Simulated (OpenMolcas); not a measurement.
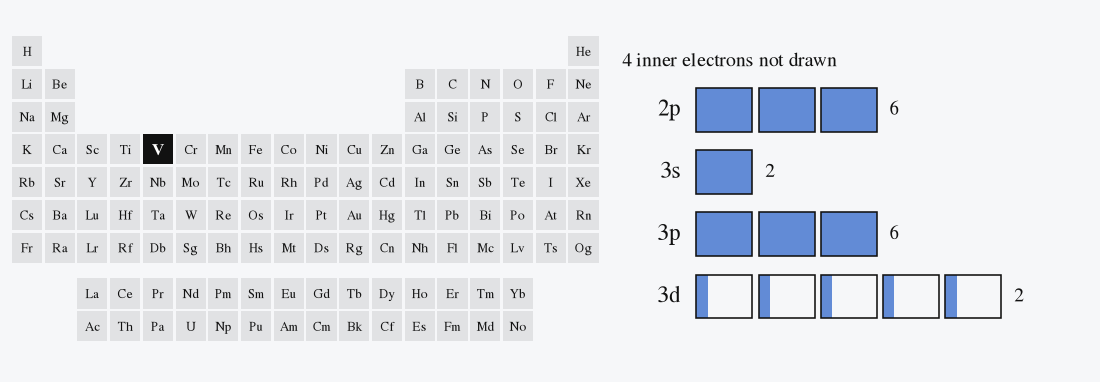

**Figure 1.** Left, the place of vanadium in the periodic table; right, the outer shells of the leading configuration of the lowest level: a box for each of the 2l + 1 orbitals, shaded by the share of the shell that is filled, with the electron count at the right.

# V³⁺: multiconfigurational calculation

V³⁺, among 2 point charges of −1 e at 1.82 Å, linear (D∞h), whose field is part of the energies. Computed at this level: state-averaged CASSCF, active space 2 electrons in the shell 3d, basis ANO-RCC-VDZP, DKH2 scalar Hamiltonian, spin-orbit coupling by RASSI with atomic mean-field integrals (OpenMolcas).

Results in brief:

- outcome: converged
- energy of the lowest spin-free term: −948.14007 hartree
- energy of the lowest spin-orbit level: −948.14159 hartree
- largest spread among components of a term: 0.0 cm⁻¹
- hardware: 1 thread of Arm Neoverse V1, 24 GiB of memory available, shared host
- wall time: 4.7 s

Remarks:

Without dynamic correlation the splittings between terms come out too large, often by 20 to 50 %. Caveats: point charges lack covalency, field too small at true ligand charges.

The input:
```
&GATEWAY
Coord
1

V 0.0 0.0 0.0
Basis=ANO-RCC-VDZP
Group=XYZ
NoMove
AngMom=0.0 0.0 0.0
AMFI
XField
1 Angstrom 0
0.000000 0.000000 1.820000 -1.000000
&SEWARD
&RASSCF
FileOrb=start.orb
Symmetry=1
Spin=3
nActEl=2 0 0
Inactive=3 6
Ras2=5 0
CIRoot=10 10 1
SDav=10
CIMx=300
Iter=120 100
PrWF=0.3
OrbListing=Nothing
MaxOrb=0
>>> COPY $Project.JobIph JOB001
&RASSCF
FileOrb=start.orb
Symmetry=1
Spin=1
nActEl=2 0 0
Inactive=3 6
Ras2=5 0
CIRoot=15 15 1
SDav=15
CIMx=300
Iter=120 100
PrWF=0.3
OrbListing=Nothing
MaxOrb=0
>>> COPY $Project.JobIph JOB002
&RASSI
NrOfJobIphs=2 10 15
1 2 3 4 5 6 7 8 9 10
1 2 3 4 5 6 7 8 9 10 11 12 13 14 15
IphNames
JOB001
JOB002
EJob
SpinOrbit
DIPRint=1.0
SOCoupling=1000.0
Subsets=2
Property=9
'ANGMOM' 1 'ANGMOM' 2 'ANGMOM' 3 'MLTPL  1' 1 'MLTPL  1' 2 'MLTPL  1' 3
'AMFI' 1 'AMFI' 2 'AMFI' 3
SOProperty=3
'ANGMOM' 1 'ANGMOM' 2 'ANGMOM' 3
```

The file start.orb holds starting orbitals from an earlier step. A driver script formed the levels outside the program, from RASSI's spin-orbit matrix and the active-space energies, averaged over the components of each term or state.

Command:
```bash
OMP_NUM_THREADS=1 MOLCAS_MEM=1689 MOLCAS_PROJECT=a pymolcas a.inp > a.log  # once for each step of the input, in one work folder
```

Log (extracts):
```
--- SEWARD ---
Basis set label: V.ANO-RCC...5S4P2D1F.

      Electronic valence basis set:
      ------------------
      Associated Effective Charge  23.000000 au
      Associated Actual Charge     23.000000 au
      Nuclear Model: Point charge

      Shell  nPrim  nBasis  Cartesian Spherical Contaminant
         s      21       5        X
         p      15       4        X
         d      10       2                 X
         f       6       1                 X
                  Relativistic Douglas-Kroll-Hess integrals:
                    - DKH order of Hamiltonian: 2
                    - DKH order of Properties : 0
                  Atomic mean-field integrals
--- RASSCF ---
Wave function specifications:
      -----------------------------

      Number of closed shell electrons          18
      Number of electrons in active shells       2
      Max number of holes in RAS1 space          0
      Max nr of electrons in RAS3 space          0
      Number of inactive orbitals                9
      Number of active orbitals                  5
      Number of secondary orbitals              20
      Spin quantum number                      1.0
      State symmetry                             1
Orbital specifications:
      -----------------------

      Symmetry species                           1   2
                                                ag  au
      Frozen orbitals                            0   0
      Inactive orbitals                          3   6
      Active orbitals                            5   0
      RAS1 orbitals                              0   0
      RAS2 orbitals                              5   0
      RAS3 orbitals                              0   0
      Secondary orbitals                         7  13
      Deleted orbitals                           0   0
      Number of basis functions                 15  19
      Number of CSFs                            10
      Number of root(s) required                10
      Iter CI   SX   CI       RASSCF       Energy    max ROT     max BLB   max BLB  Level Ln srch  Step   QN
          iter iter root      energy       change     param      element    value   shift minimum  type update
 Nr of preliminary CI iterations:   1
        1   1    7    0  -947.93055826    0.00E+00   2.52E-01*   6  12 2 -3.57E-01*  0.13   0.00    SX    NO
        2   1    6    0  -948.09846995   -1.68E-01* -3.15E-02    4  10 2  1.24E-01*  0.31   0.00    SX    NO
        3   1    6    0  -948.10484553   -6.38E-03*  1.22E-02    6  12 2 -1.33E-02*  0.26   0.00    SX    NO
        4   1    5    0  -948.10512173   -2.76E-04* -2.03E-03    4  10 2  5.75E-03*  0.27   0.00    SX    NO
        5   1    5    0  -948.10513740   -1.57E-05* -5.27E-04    6  12 2 -1.05E-03*  0.27   0.82    QN   YES
        6   1    4    0  -948.10513836   -9.55E-07*  3.20E-05    4  10 2  7.25E-05   0.27   1.03    QN   YES
        7   1    3    0  -948.10513837   -5.72E-09   6.80E-06    4  10 2  1.71E-05   0.27   1.15    QN   YES
      Convergence after  7 iterations
        8   1    3    0  -948.10513837   -1.92E-10   6.80E-06    6  12 2 -1.86E-06   0.27   1.15    QN   YES
      Natural orbitals and occupation numbers for root  1
      sym 1:   0.500000   0.500000   0.000000   0.500000   0.500000
      Natural orbitals and occupation numbers for root  2
      sym 1:   0.500000   0.500000   0.000000   0.500000   0.500000
      Natural orbitals and occupation numbers for root  3
      sym 1:   0.583176   0.416824   0.000000   0.583176   0.416824
::    RASSCF root number  1 Total energy:   -948.14007227
::    RASSCF root number  2 Total energy:   -948.14007227
::    RASSCF root number  3 Total energy:   -948.13326965
::    RASSCF root number  4 Total energy:   -948.12760881
::    RASSCF root number  5 Total energy:   -948.12760881
::    RASSCF root number  6 Total energy:   -948.12185673
::    RASSCF root number  7 Total energy:   -948.12185673
::    RASSCF root number  8 Total energy:   -948.07325342
::    RASSCF root number  9 Total energy:   -948.03289248
::    RASSCF root number 10 Total energy:   -948.03289248
--- RASSCF ---
Wave function specifications:
      -----------------------------

      Number of closed shell electrons          18
      Number of electrons in active shells       2
      Max number of holes in RAS1 space          0
      Max nr of electrons in RAS3 space          0
      Number of inactive orbitals                9
      Number of active orbitals                  5
      Number of secondary orbitals              20
      Spin quantum number                      0.0
      State symmetry                             1
Orbital specifications:
      -----------------------

      Symmetry species                           1   2
                                                ag  au
      Frozen orbitals                            0   0
      Inactive orbitals                          3   6
      Active orbitals                            5   0
      RAS1 orbitals                              0   0
      RAS2 orbitals                              5   0
      RAS3 orbitals                              0   0
      Secondary orbitals                         7  13
      Deleted orbitals                           0   0
      Number of basis functions                 15  19
      Number of CSFs                            15
      Number of root(s) required                15
      Iter CI   SX   CI       RASSCF       Energy    max ROT     max BLB   max BLB  Level Ln srch  Step   QN
          iter iter root      energy       change     param      element    value   shift minimum  type update
 Nr of preliminary CI iterations:   1
        1   1    6    0  -948.03300575    0.00E+00  -1.57E-02    6  13 1 -6.83E-03*  0.27   0.00    SX    NO
        2   1    6    0  -948.03362174   -6.16E-04* -1.26E-03    6  12 2 -7.79E-03*  0.26   0.00    SX    NO
        3   1    5    0  -948.03364979   -2.80E-05* -8.53E-04    2  10 2 -6.72E-04*  0.26   0.00    SX    NO
        4   1    5    0  -948.03365125   -1.46E-06*  9.88E-05    6  12 2 -3.97E-04*  0.26   0.00    SX    NO
        5   1    4    0  -948.03365133   -7.96E-08* -4.70E-05    5  11 2  4.46E-05   0.26   0.88    QN   YES
        6   1    3    0  -948.03365133   -4.69E-09   1.04E-05    6   9 2  4.59E-06   0.26   1.10    QN   YES
      Convergence after  6 iterations
        7   1    3    0  -948.03365133   -7.00E-11   1.04E-05    6   9 2  5.41E-07   0.26   1.10    QN   YES
      Natural orbitals and occupation numbers for root  1
      sym 1:   0.169463   0.763240   0.134595   0.169463   0.763240
      Natural orbitals and occupation numbers for root  2
      sym 1:   0.488470   0.488470   0.000000   0.511530   0.511530
      Natural orbitals and occupation numbers for root  3
      sym 1:   0.511530   0.488470  -0.000000   0.488470   0.511530
::    RASSCF root number  1 Total energy:   -948.08293233
::    RASSCF root number  2 Total energy:   -948.07546878
::    RASSCF root number  3 Total energy:   -948.07546878
::    RASSCF root number  4 Total energy:   -948.07241624
::    RASSCF root number  5 Total energy:   -948.07241624
::    RASSCF root number  6 Total energy:   -948.05811130
::    RASSCF root number  7 Total energy:   -948.05811130
::    RASSCF root number  8 Total energy:   -948.04464344
::    RASSCF root number  9 Total energy:   -948.04464344
::    RASSCF root number 10 Total energy:   -948.02009514
::    RASSCF root number 11 Total energy:   -948.02009514
::    RASSCF root number 12 Total energy:   -948.00075518
::    RASSCF root number 13 Total energy:   -948.00075518
::    RASSCF root number 14 Total energy:   -947.99502710
::    RASSCF root number 15 Total energy:   -947.88383037
--- RASSI ---
SPIN-FREE ENERGIES:
  (Shifted by EMIN (a.u.) =       -948.1400722696)

 SF State       Relative EMIN(au)   Rel lowest level(eV)    D:o, cm**(-1)      L_eff

     1             0.0000000000        0.0000000000              0.0000         3.0
     2             0.0000000000        0.0000000000              0.0000         3.0
     3             0.0068026209        0.1851087449           1493.0027         2.8
     4             0.0124634550        0.3391478879           2735.4122         2.9
     5             0.0124634550        0.3391478879           2735.4122         2.9
     6             0.0182155376        0.4956700290           3997.8484         3.0
     7             0.0182155376        0.4956700290           3997.8484         3.0
    11             0.0571399413        1.5548570138          12540.7676         2.1
    12             0.0646034873        1.7579504466          14178.8266         2.1
    13             0.0646034873        1.7579504466          14178.8266         2.1
     8             0.0668188525        1.8182336048          14665.0430         1.4
    14             0.0676560330        1.8410144468          14848.7829         4.0
    15             0.0676560330        1.8410144468          14848.7829         4.0
    16             0.0819609691        2.2302715884          17988.3535         2.0
    17             0.0819609691        2.2302715884          17988.3535         2.0
    18             0.0954288267        2.5967506621          20944.2066         4.0
    19             0.0954288267        2.5967506621          20944.2066         4.0
     9             0.1071797889        2.9165106332          23523.2447         1.2
    10             0.1071797889        2.9165106332          23523.2447         1.2
    20             0.1199771261        3.2647439187          26331.9355         4.0
    21             0.1199771261        3.2647439187          26331.9355         4.0
    22             0.1393170888        3.7910111129          30576.5667         3.9
    23             0.1393170888        3.7910111129          30576.5667         3.9
    24             0.1450451736        3.9468802418          31833.7360         3.9
    25             0.2562418975        6.9726972460          56238.5960         0.3
     Dipole printing threshold changed to   1.00000000E+00
Eigenvalues of complex Hamiltonian:
   -----------------------------------
  (Shifted by EMIN (a.u.) =       -948.1400722696)

 SO State       Relative EMIN(au)   Rel lowest level(eV)    D:o, cm**(-1)     J-value

     1            -0.0015143998        0.0000000000              0.0000         1.5
     2            -0.0015143998        0.0000000000              0.0000         1.5
     3            -0.0000405463        0.0401055966            323.4735         1.7
     4            -0.0000405463        0.0401055966            323.4735         1.7
     5             0.0014421985        0.0804531381            648.8983         1.6
     6             0.0014421985        0.0804531381            648.8983         1.6
     7             0.0063031343        0.2127259415           1715.7504         2.5
     8             0.0065836265        0.2203585208           1777.3113         2.7
     9             0.0065836265        0.2203585208           1777.3113         2.7
    10             0.0119905622        0.3674887377           2963.9966         2.9
    11             0.0124031557        0.3787159785           3054.5504         3.0
    12             0.0124031557        0.3787159785           3054.5504         3.0
    13             0.0124198917        0.3791713883           3058.2235         3.4
    14             0.0127252641        0.3874809949           3125.2450         2.7
    15             0.0127252641        0.3874809949           3125.2450         2.7
    16             0.0174749628        0.5167268802           4167.6834         2.9
    17             0.0174749628        0.5167268802           4167.6834         2.9
    18             0.0184473867        0.5431878840           4381.1057         3.0
    19             0.0184473867        0.5431878840           4381.1057         3.0
    20             0.0192064447        0.5638429032           4547.6997         2.6
    21             0.0192064447        0.5638429032           4547.6997         2.6
    22             0.0571300292        1.5957962095          12870.9644         2.1
    23             0.0642292186        1.7889749936          14429.0564         1.9
    24             0.0642292186        1.7889749936          14429.0564         1.9
    25             0.0668561975        1.8604587317          15005.6116         1.9
    26             0.0672215041        1.8703992310          15085.7872         1.7
    27             0.0672215041        1.8703992310          15085.7872         1.7
    28             0.0676700750        1.8826054669          15184.2371         1.6
    29             0.0676700750        1.8826054669          15184.2371         1.6
    30             0.0819117773        2.2701419296          18309.9295         1.1
    31             0.0819117773        2.2701419296          18309.9295         1.1
    32             0.0954407019        2.6382827208          21279.1852         2.8
    33             0.0954407019        2.6382827208          21279.1852         2.8
    34             0.1066865060        2.9442966408          23747.3539         1.2
    35             0.1066904457        2.9444038447          23748.2186         1.2
    36             0.1071957034        2.9581526077          23859.1098         1.5
    37             0.1071957034        2.9581526077          23859.1098         1.5
    38             0.1077357318        2.9728475274          23977.6324         1.2
    39             0.1077357318        2.9728475274          23977.6324         1.2
    40             0.1199971121        3.3064966836          26668.6943         3.5
    41             0.1199971121        3.3064966836          26668.6943         3.5
Weights of the five most important spin-orbit-free states for each spin-orbit state.

 SO State  Total energy (au)           Spin-free states, spin, and weights
 -------------------------------------------------------------------------------------------------------
    1        -0.001514       1 1.0  0.4989    2 1.0  0.4989    6 1.0  0.0017    7 1.0  0.0003   16 0.0  0.0002
    2        -0.001514       2 1.0  0.4989    1 1.0  0.4989    7 1.0  0.0017    6 1.0  0.0003   17 0.0  0.0002
    3        -0.000041       2 1.0  0.8666    1 1.0  0.1314    7 1.0  0.0010    6 1.0  0.0010   19 0.0  0.0000
    4        -0.000041       1 1.0  0.8666    2 1.0  0.1314    7 1.0  0.0010    6 1.0  0.0010   18 0.0  0.0000
    5         0.001442       1 1.0  0.4999    2 1.0  0.4999   15 0.0  0.0001   14 0.0  0.0001   12 0.0  0.0000
    6         0.001442       1 1.0  0.4999    2 1.0  0.4999   14 0.0  0.0001   15 0.0  0.0001   12 0.0  0.0000
    7         0.006303       3 1.0  0.9250    4 1.0  0.0369    5 1.0  0.0369   11 0.0  0.0011    8 1.0  0.0000
    8         0.006584       3 1.0  0.9632    4 1.0  0.0188    5 1.0  0.0176    6 1.0  0.0002    7 1.0  0.0002
    9         0.006584       3 1.0  0.9632    5 1.0  0.0188    4 1.0  0.0176    7 1.0  0.0002    6 1.0  0.0002
   10         0.011991       4 1.0  0.5000    5 1.0  0.5000   10 1.0  0.0000    9 1.0  0.0000    3 1.0  0.0000
   11         0.012403       5 1.0  0.9160    3 1.0  0.0363    6 1.0  0.0235    7 1.0  0.0235   13 0.0  0.0004
   12         0.012403       4 1.0  0.9160    3 1.0  0.0363    6 1.0  0.0235    7 1.0  0.0235   12 0.0  0.0004
```

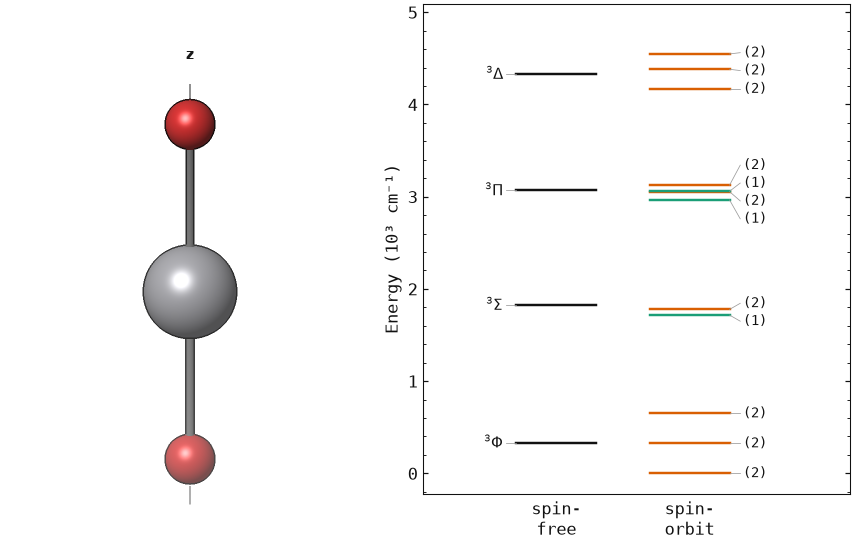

**Figure 2.** V³⁺ (3d²) among 2 point charges of −1 e at 1.82 Å, arranged as: linear (D∞h), with its levels. Labels give the representation in O, Td, D4 or D3 as the site allows (double group for half-integer spin) where it could be assigned and, in brackets, the degeneracy; spin-free states, where drawn, share the zero of the spin-orbit levels. The ground level is doubly degenerate, 100 % from states of spin multiplicity 3. Its principal g values are 0.00, 0.00 and 2.00, easy-axis. The next level lies at 323 cm⁻¹. The lowest spin-free state is ³Φ, from the free-ion F term; of the same spin there follow at 1,490 cm⁻¹ (³Σ), 2,740 cm⁻¹ (³Π) and 4,000 cm⁻¹ (³Δ) above it.
